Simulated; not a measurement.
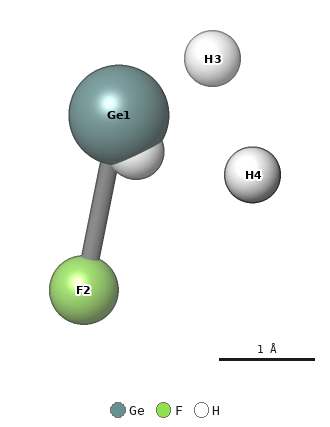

The input geometry (ball-and-stick view, seen at a tilt; atoms are numbered from 1 in the order of the input). Sticks mark near contacts.

## GeH₃F (charge −1): single-point calculation

- system: GeH₃F, charge −1, multiplicity 2
- method: UKS wB97/def2-SVP

Some settings of this run were made unusual or wrong on purpose. The geometry comes from this level: PBE-D4/def2-TZVP. Figures and captions count atoms from 1; the log counts them from 0 in places.

### The input
```yaml
crystal:
  periodic: [false, false, false]
  atoms:
    - {symbol: Ge, position_ang: [0.154637, -0.324183, -0.137784]}
    - {symbol: F, position_ang: [-0.093843, -0.041785, 1.750218]}
    - {symbol: H, position_ang: [1.517065, 0.048471, -0.576812]}
    - {symbol: H, position_ang: [-0.761784, 1.566962, -0.538937]}
    - {symbol: H, position_ang: [0.154637, -0.024183, 0.162216]}
basis:
  gaussian: {orbitals: def2-SVP}
total_charge: -1
magnetization: {spin_polarized: true, initial_magnetization: 1}
hamiltonian: {xc: {name: wB97}}
scf: {omitted_lower_state_checks: [starts]}
output: {forces: true}
```

Hardware: 4 threads of Intel Xeon @ 2.50GHz, 180 GiB of memory available, shared host.

Launched with:
```bash
dft run in.yaml --threads 4 --pin off --events-out ev --progress --plain --max-ram 3916MiB
```

### The program's output
```
Functional definition: wB97
  name "wB97"
  cite "Chai & Head-Gordon, J. Chem. Phys. 128, 084106 (2008) doi:10.1063/1.2834918"
  cite "Becke, J. Chem. Phys. 107, 8554 (1997) doi:10.1063/1.475007"
  parameter omega = 0.4/bohr
  parameter cx1 = 1.13116
  parameter cx2 = -2.74915
  parameter cx3 = 12.0900
  parameter cx4 = -5.71642
  parameter css1 = -2.55352
  parameter css2 = 11.8926
  parameter css3 = -26.9452
  parameter css4 = 17.0927
  parameter cos1 = 3.99051
  parameter cos2 = -17.0066
  parameter cos3 = 1.07292
  parameter cos4 = 8.88211
  # The coefficients of nought are those of the uniform gas.
  exchange = spin_sum(e_x_unif_sr(omega)*poly(b97_u_x, 1, cx1, cx2, cx3, cx4)) + exact_x_lr(omega)
  correlation = spin_sum(e_c_pw_same_spin*poly(b97_u_same, 1, css1, css2, css3, css4))
      + integral(e_c_pw_opposite_spin*poly(b97_u_opposite, 1, cos1, cos2, cos3, cos4))
these checks for a lower state are left out or cut short: starts
673 factors; their error is unknown
176 factors; integrals over basis functions are off by at most 2.9e-5 eV
mean field evaluation 1: about -59150.2849 eV, gradient 2.5e1 eV
mean field evaluation 2: about -59150.6907 eV, gradient 2.8e1 eV
mean field evaluation 4: about -59153.2121 eV, gradient 1.2e0 eV
mean field evaluation 8: about -59153.2487 eV, gradient 2.0e-1 eV
mean field evaluation 16: about -59153.2051 eV, gradient 1.2e-3 eV
mean field -59153.20506405 eV, -2173.8401906214 hartree, gradient 4.3e-5 eV, S^2 0.785415; 0 other end points of the search recorded, 0 dependent functions left out
the calculation of the forces begins
reference -59153.20505722 eV, -2173.8401903702 hartree; 23, 22 occupied and 38, 39 virtual orbitals, 673 factors
Total energy: -59153.20505722 eV, -2173.8401903702 hartree
Atom 0 at     0.154637    -0.324183    -0.137784 Å, force    -2.299749  -520.685822  -521.225466 eV/Å
Atom 1 at    -0.093843    -0.041785     1.750218 Å, force     0.481679    -0.668012     2.224489 eV/Å
Atom 2 at     1.517065     0.048471    -0.576812 Å, force     2.213696     0.514517    -0.384511 eV/Å
Atom 3 at    -0.761784     1.566962    -0.538937 Å, force     0.659441    -1.118010    -0.472590 eV/Å
Atom 4 at     0.154637    -0.024183     0.162216 Å, force    -1.055067   521.957328   519.858077 eV/Å
Dipole moment:     0.320346    -0.404091     0.057195 e Å
Checks for a lower state left out: starts
```

### Outcome

- outcome: converged
- total energy: −59153.2051 eV
- ⟨S²⟩: 0.785
- SCF solution under orbital rotations: stable
- largest force (length of the vector): 736.746 eV/Å
- wall time: 6 s (CPU time 17 s)
- peak memory: 0.19 GiB

### Diagnosis

The input was spoiled on purpose: two atoms are placed far too close. The program still converged, but the numbers can't be taken as results for the intended system.
